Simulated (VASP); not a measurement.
# A single sheet of MgI2 in VASP, part 2 of 2

Aim: model a single sheet of MgI2 by a slab and find how far its highest filled level lies below the vacuum.

VASP 6.6.1; PBEsol; plane waves and PAW (I, Mg).

So far. Step 2 (Relaxing the slab): The run ended after 5 ionic steps, 0.015 eV below its first step, once the forces on the free atoms met EDIFFG = -0.03.

**3. Vacuum level and density of states**

A static run writes the electrostatic potential without exchange and correlation (LVHAR), which is flat in the vacuum and gives the level to count from. The dipole correction cancels the field that unlike faces would set up across the vacuum.

Contents of INCAR:

```
SYSTEM = MgI2
PREC = Normal
ENCUT = 300
EDIFF = 1E-06
NELM = 120
ISMEAR = 0
SIGMA = 0.05
LREAL = .FALSE.
ALGO = Fast
GGA = PS
NBANDS = 21
LORBIT = 11
LWAVE = .FALSE.
LCHARG = .TRUE.
IDIPOL = 3
LDIPOL = .TRUE.
DIPOL = 0.5 0.5 0.5
LVHAR = .TRUE.
LVACPOTAV = .TRUE.
LELF = .TRUE.
NEDOS = 1500
```

Contents of POSCAR:

```
MgI2
1.0
    4.1400000000      0.0000000000      0.0000000000
   -2.0700000000      3.5853451720      0.0000000000
    0.0000000000      0.0000000000     18.4400000000
I Mg
2 1
Direct
    0.3333333330      0.6666666670      0.5902922217
    0.6666666670      0.3333333330      0.4097077783
    0.0000000000      0.0000000000      0.5000000000
```

Contents of KPOINTS:

```
Automatic mesh
0
Gamma
9 9 1
0 0 0
```

Contents of KPOINTS_OPT:

```
Line mode
14
Line-mode
Reciprocal
  0.00000000   0.00000000   0.00000000 GAMMA
  0.50000000   0.00000000   0.00000000 M

  0.50000000   0.00000000   0.00000000 M
  0.33333333   0.33333333   0.00000000 K

  0.33333333   0.33333333   0.00000000 K
  0.00000000   0.00000000   0.00000000 GAMMA
```

PAW data sets: I and Mg (PBE family, release 64).

The run is started by

```sh
$ mpirun -np 2 vasp_std
```

The program printed:

```text
[banner, memory and clock lines left out]
running    2 mpi-ranks, on    1 nodes
 distrk:  each k-point on    2 cores,    1 groups
 distr:  one band on    1 cores,    2 groups

 POSCAR found type information on POSCAR I Mg
 POSCAR found :  2 types and       3 ions
 [... a notice as in an earlier step ...]

 LDA part: xc-table for (Slater+PW92), standard interpolation
|                                                                             |
|           W    W    AA    RRRRR   N    N  II  N    N   GGGG   !!!           |
|           W    W   A  A   R    R  NN   N  II  NN   N  G    G  !!!           |
|           W    W  A    A  R    R  N N  N  II  N N  N  G       !!!           |
|           W WW W  AAAAAA  RRRRR   N  N N  II  N  N N  G  GGG   !            |
|           WW  WW  A    A  R   R   N   NN  II  N   NN  G    G                |
|           W    W  A    A  R    R  N    N  II  N    N   GGGG   !!!           |
|                                                                             |
|     The number of bands has been changed from the values supplied in        |
|     The orbitals not found in the WAVECAR file will be initialized with     |
|     random numbers, which is usually adequate. For correlated               |
|     calculations, however, you should redo the groundstate calculation.     |
|     I found NBANDS = 21. Now, NBANDS = 22.                                  |
|                                                                             |

 POSCAR, INCAR and KPOINTS ok, starting setup
 FFT: planning ... GRIDC
 FFT: planning ... GRID_SOFT
 FFT: planning ... GRID
 WAVECAR not read
 entering main loop
       N       E                     dE             d eps       ncg     rms          rms(c)
DAV:   1     0.754073520211E+02    0.75407E+02   -0.32966E+03   528   0.327E+02
DAV:   2     0.807365493815E+00   -0.74600E+02   -0.66911E+02   736   0.801E+01
DAV:   3    -0.825256379847E+01   -0.90599E+01   -0.89899E+01   690   0.307E+01
DAV:   4    -0.855814087537E+01   -0.30558E+00   -0.30552E+00   720   0.678E+00
DAV:   5    -0.856091862585E+01   -0.27778E-02   -0.27777E-02   718   0.702E-01    0.392E+00
RMM:   6    -0.843178046223E+01    0.12914E+00   -0.92318E-02   610   0.894E-01    0.255E+00
RMM:   7    -0.840428900741E+01    0.27491E-01   -0.13932E-01   673   0.115E+00    0.529E-01
RMM:   8    -0.839864603475E+01    0.56430E-02   -0.13272E-02   610   0.412E-01    0.146E-01
RMM:   9    -0.839864854518E+01   -0.25104E-05   -0.10477E-03   657   0.153E-01    0.552E-02
RMM:  10    -0.839862920994E+01    0.19335E-04   -0.19256E-04   703   0.629E-02    0.282E-02
RMM:  11    -0.839864151534E+01   -0.12305E-04   -0.40073E-05   731   0.286E-02    0.146E-02
RMM:  12    -0.839866016251E+01   -0.18647E-04   -0.98386E-06   726   0.129E-02    0.515E-03
RMM:  13    -0.839868512624E+01   -0.24964E-04   -0.66456E-06   730   0.833E-03    0.847E-03
RMM:  14    -0.839869994742E+01   -0.14821E-04   -0.13951E-06   669   0.438E-03    0.313E-03
RMM:  15    -0.839870718540E+01   -0.72380E-05   -0.62851E-07   656   0.275E-03    0.776E-04
RMM:  16    -0.839871431481E+01   -0.71294E-05   -0.97518E-08   647   0.139E-03    0.852E-04
RMM:  17    -0.839871930249E+01   -0.49877E-05   -0.62225E-08   637   0.100E-03    0.751E-04
RMM:  18    -0.839872159745E+01   -0.22950E-05   -0.13723E-08   564   0.650E-04    0.150E-04
RMM:  19    -0.839872278714E+01   -0.11897E-05   -0.24297E-08   571   0.694E-04    0.315E-04
RMM:  20    -0.839872292358E+01   -0.13643E-06   -0.13425E-09   512   0.543E-04
|                                                                             |
|           W    W    AA    RRRRR   N    N  II  N    N   GGGG   !!!           |
|           W    W   A  A   R    R  NN   N  II  NN   N  G    G  !!!           |
|           W    W  A    A  R    R  N N  N  II  N N  N  G       !!!           |
|           W WW W  AAAAAA  RRRRR   N  N N  II  N  N N  G  GGG   !            |
|           WW  WW  A    A  R   R   N   NN  II  N   NN  G    G                |
|           W    W  A    A  R    R  N    N  II  N    N   GGGG   !!!           |
|                                                                             |
|     Did not find any points to average over, which means that no vacuum     |
|     field-free region was found. Please increase the size of  your cell     |
|     in the dimension of the dipole correction to obtain accurate            |
|     workfunction values.                                                    |
|                                                                             |

   1 F= -.83987229E+01 E0= -.83987229E+01  d E =-.353784E-11
 Start KPOINTS_OPT (optional k-point list driver)
k-point batch [1-12\42]
       N       E                     dE             ncg
DAV:   1    -0.333471779139E+03   -0.19246E+04      528
DAV:   2    -0.122264475988E+04   -0.88917E+03      702
DAV:   3    -0.133510314630E+04   -0.11246E+03      690
DAV:   4    -0.133885078849E+04   -0.37476E+01      702
DAV:   5    -0.133886953874E+04   -0.18750E-01      722
DAV:   6    -0.133887025155E+04   -0.71282E-03      716
DAV:   7    -0.133887025674E+04   -0.51838E-05      740
DAV:   8    -0.133887025687E+04   -0.12649E-06      428
[...]
k-point batch [37-42\42]
       N       E                     dE             ncg
DAV:   1     0.156752824761E+04   -0.45885E+03      264
DAV:   2     0.112997505910E+04   -0.43755E+03      358
DAV:   3     0.107269667434E+04   -0.57278E+02      312
DAV:   4     0.107081914933E+04   -0.18775E+01      360
DAV:   5     0.107080797107E+04   -0.11178E-01      314
DAV:   6     0.107080750428E+04   -0.46679E-03      380
DAV:   7     0.107080750103E+04   -0.32538E-05      330
DAV:   8     0.107080750095E+04   -0.81415E-07      234
```

The job ended after 21 s (2 MPI ranks of AMD EPYC 7R43, shared host; peak memory 0.28 GiB).

From OUTCAR (step 3):

```text
The static configuration has the point symmetry D_3d.

 Found     12 irreducible k-points:

   k-points           NKPTS =     12   k-points in BZ     NKDIM =     12   number of bands    NBANDS=     22

   NELECT =      16.0000    total number of electrons

 E-fermi :  -2.9902

 k-point     1 :       0.0000    0.0000    0.0000
  band No.  band energies     occupation
    ...
      4      -3.8938      2.00000
      5      -3.4967      2.00000
      6      -3.4967      2.00000
      7      -3.2087      2.00000
      8      -3.2087      2.00000
      9       0.8436      0.00000
     10       1.6039      0.00000
     11       2.8464      0.00000
     12       2.9542      0.00000
     13       3.4809      0.00000
    ...

 k-point     2 :       0.1111    0.0000    0.0000
  band No.  band energies     occupation
    ...
      4      -4.1376      2.00000
      5      -3.7545      2.00000
      6      -3.6512      2.00000
      7      -3.6119      2.00000
      8      -3.2409      2.00000
      9       1.2707      0.00000
     10       2.0829      0.00000
     11       2.7652      0.00000
     12       2.9887      0.00000
     13       3.3715      0.00000
    ...

  Total       -0.1200101     -0.1200101     -0.0279669      0.0000000      0.0000000      0.0000000
  in kB       -0.7024838     -0.7024838     -0.1637055      0.0000000      0.0000000      0.0000000
  external PRESSURE =      -0.5228910 kB  Pullay stress =       0.0000000 kB

 POSITION                                       TOTAL-FORCE (eV/Angst)
 -----------------------------------------------------------------------------------
     -0.00000      2.39023     10.88499         0.000000      0.000000     -0.004769
      2.07000      1.19512      7.55501        -0.000000     -0.000000      0.004769
      0.00000      0.00000      9.22000        -0.000000      0.000000      0.000000
 -----------------------------------------------------------------------------------
    total drift:                               -0.000000     -0.000000     -0.000000

  FREE ENERGIE OF THE ION-ELECTRON SYSTEM (eV)
  ---------------------------------------------------
  free  energy   TOTEN  =        -8.3987229236 eV

  energy  without entropy=       -8.3987229236  energy(sigma->0) =       -8.39872292

 vacuum level on the upper side and lower side of the slab         3.199         3.199

 total charge
# of ion       s       p       d       tot
------------------------------------------
    1        1.504   2.815   0.012   4.331
    2        1.504   2.815   0.012   4.331
    3        0.139   0.114   0.028   0.282
--------------------------------------------------
tot          3.147   5.744   0.053   8.943

[... 7 parts as in an earlier step ...]

[... 6 further parts left out ...]
```

Numbers from this step:

| Property | Result |
| --- | --- |
| electronic cycles | 20 |
| Fermi energy | -2.990 eV |
| least gap on mesh and path | 3.613 eV |
| least direct gap on mesh and path | 4.052 eV |
| vacuum levels | 3.199, 3.199 eV |
| ionisation potentials of the upper and lower face | 6.408, 6.408 eV |
| electron affinities of the upper and lower face | 2.795, 2.795 eV |

The electronic bands at the labelled points (eV, zero at the valence-band top; v1 is the highest filled band, c1 the lowest empty one):

| point | v4 | v3 | v2 | v1 | c1 | c2 | c3 | c4 |
| --- | --- | --- | --- | --- | --- | --- | --- | --- |
| Γ | -0.29 | -0.29 | 0.00 | 0.00 | 4.05 | 4.81 | 6.06 | 6.16 |
| M | -1.41 | -1.20 | -0.73 | -0.47 | 3.61 | 5.39 | 5.58 | 6.57 |
| K | -2.51 | -1.99 | -0.79 | -0.79 | 4.46 | 6.42 | 6.42 | 7.97 |
| Γ | -0.29 | -0.29 | 0.00 | 0.00 | 4.05 | 4.81 | 6.06 | 6.16 |

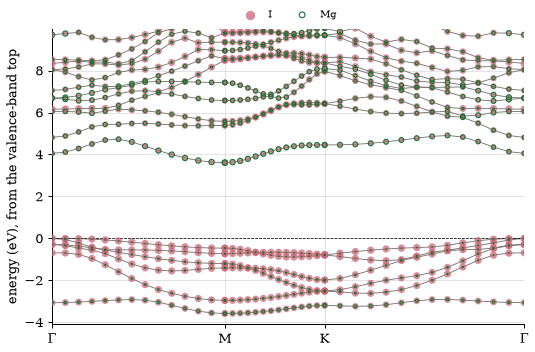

Electronic bands along the path; dots are coloured as in the legend, and their area grows with the weight.

The density of states has structure finer than the step of the table below, so its rows give means over 2 eV, whole bins alone (the curve runs from -12.0 to 11.5 eV). Peaks (eV: height): total -11.1: 11.2, -0.5: 10.0, 6.6: 9.81, 8.4: 10.0; I s -11.1: 8.48; I p -2.9: 2.35, -1.6: 3.94, -1.0: 3.55, -0.5: 5.52; I d 6.6: 0.885, 7.4: 0.738, 8.9: 0.880, 10.1: 0.828; Mg s -3.3: 0.249, 4.2: 0.420, 4.4: 0.636, 4.6: 0.681.

Means over bins of 0.085 eV. Density of states against energy, zero at the valence-band top; means over each step; values in states/eV/cell:

| energy (eV) | total | I s | I p | I d | Mg s | Mg p |
| --- | --- | --- | --- | --- | --- | --- |
| -10 | 0.0264 | 0.0200 | 2.2e-5 | 0 | 1.1e-5 | 2.2e-5 |
| -8 | 0 | 0 | 0 | 0 | 0 | 0 |
| -6 | 0 | 0 | 0 | 0 | 0 | 0 |
| -4 | 0.727 | 0.0146 | 0.243 | 0.00227 | 0.0443 | 4.1e-4 |
| -2 | 2.82 | 0.0239 | 1.22 | 0.00709 | 0.0198 | 0.0420 |
| 0 | 2.45 | 0.00274 | 1.34 | 0.00279 | 0.00122 | 0.0113 |
| 2 | 0 | 0 | 0 | 0 | 0 | 0 |
| 4 | 1.01 | 0.0273 | 0.136 | 0.0527 | 0.170 | 0.00602 |
| 6 | 3.24 | 0.0827 | 0.163 | 0.253 | 0.0125 | 0.127 |
| 8 | 4.65 | 0.0255 | 0.271 | 0.364 | 0.0107 | 0.135 |
| 10 | 4.58 | 0.0213 | 0.193 | 0.350 | 0.0156 | 0.0598 |

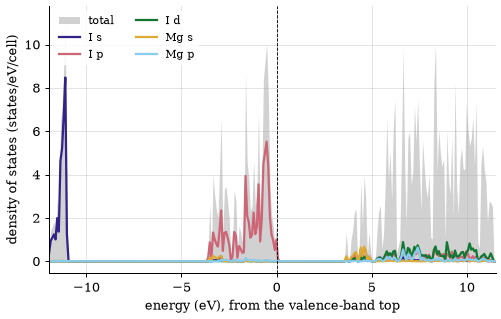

Density of states against energy.

Zero at the Fermi level. Table of planar average of the electrostatic potential by height:

| height (Å) | planar average of the electrostatic potential (eV) |
| --- | --- |
| 0 | 6.19 |
| 2 | 6.19 |
| 4 | 6.19 |
| 6 | 5.67 |
| 8 | -7.75 |
| 10 | -1.36 |
| 12 | 4.29 |
| 14 | 6.18 |
| 16 | 6.19 |
| 18 | 6.19 |

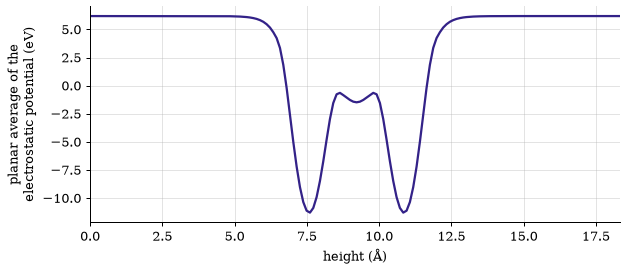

Planar average of the electrostatic potential, plotted against height.

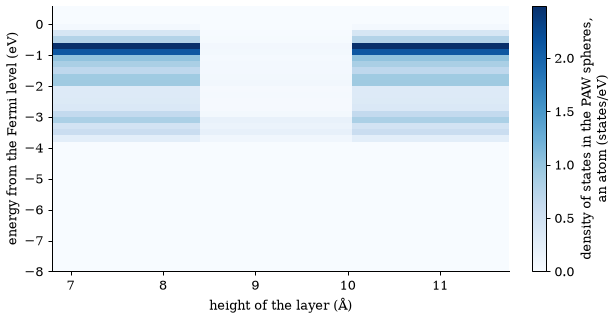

Density of states in the PAW spheres, an atom over height of the layer and energy from the Fermi level.

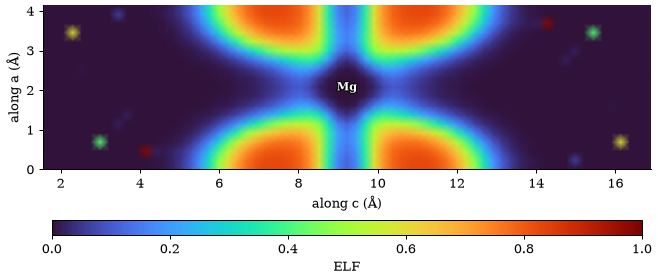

ELF in the ca plane at fractional y = 0.000, with atoms of Mg within 0.2 Å of it. It is the smooth field of the valence electrons, not physical close to the nuclei. The map starts off the cell's origin, so that atoms lie inside it. The far vacuum is left out of the map.

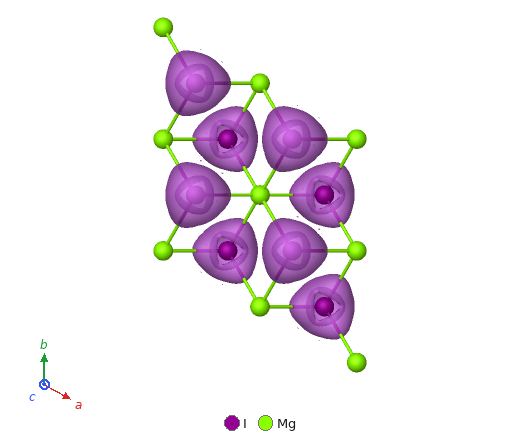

Surface of ELF = 0.85. 2×2×1 cells are drawn.

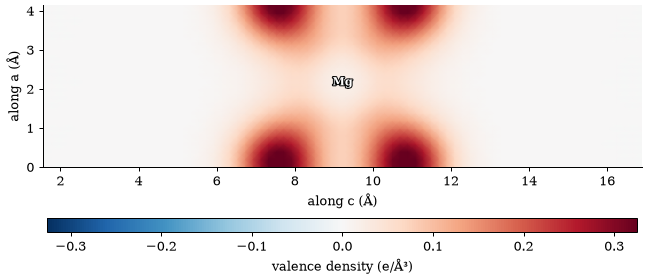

Valence density in the ca plane at fractional y = 0.000, with atoms of Mg within 0.2 Å of it. It is the smooth field of the valence electrons, not physical close to the nuclei. The map starts off the cell's origin, so that atoms lie inside it. The far vacuum is left out of the map.

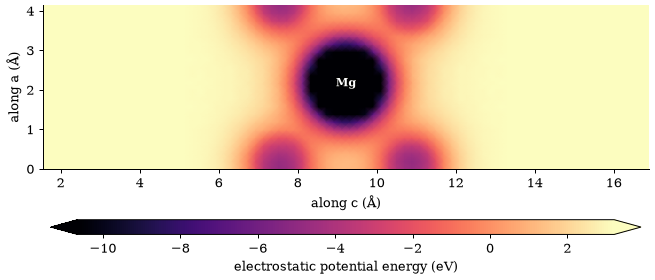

Electrostatic potential energy in the ca plane at fractional y = 0.000, with atoms of Mg within 0.2 Å of it. With pseudopotentials it is smooth inside the atoms' cores, unlike the true potential. The map starts off the cell's origin, so that atoms lie inside it. The far vacuum is left out of the map.

The map of layer states is cut here 0.5 eV above the Fermi level, so it leaves out the states above that.

The vacuum level lies 6.41 eV above the highest filled level at the upper face; both faces agree, as the slab has next to no dipole.

The program found no field-free point at its default tolerance, but its printed level agrees with the flat part of the planar average.

**4. Derived quantities**

This step: slab, PBEsol; plane waves and PAW (VASP 6.6.1).

No new run; the numbers come from the runs before.

Numbers from this step:

| Property | Result |
| --- | --- |
| ionisation potential at the upper face | 6.408 eV |

**5. Results**

```
ionisation potential of the clean slab : 6.41 eV
```

In words: The ionisation potential is 6.41 eV at both faces. The atom that ends on top (I) moved inwards by 0.06 Å, counted from the mean of all atoms. Semilocal band edges put the ionisation potential too low and the gap too small. Spin-orbit coupling is left out, which matters for the heavy elements here. The cell in the plane was kept as given and was not relaxed here. The slab has a gap, so the level below the vacuum is counted from the highest filled level.

[Lines on the potential files, build, host, timing and source positions are cut from VASP's logs without a mark.]

[Logs are printed without paths, hosts, clocks, repeated set-up lines and the standing remarks that a program may print on its own settings, such as how far it seeks lower states.]

[Hosts, paths, dates, database ids (printed as entryN), source tags and the programs' standing remarks are cut or masked in the printed files.]

[Runs that stopped without an error message from VASP are left out.]

[In band tables of VASP the shares of atoms and orbitals are scaled to a sum of 1 inside the atoms' spheres.]
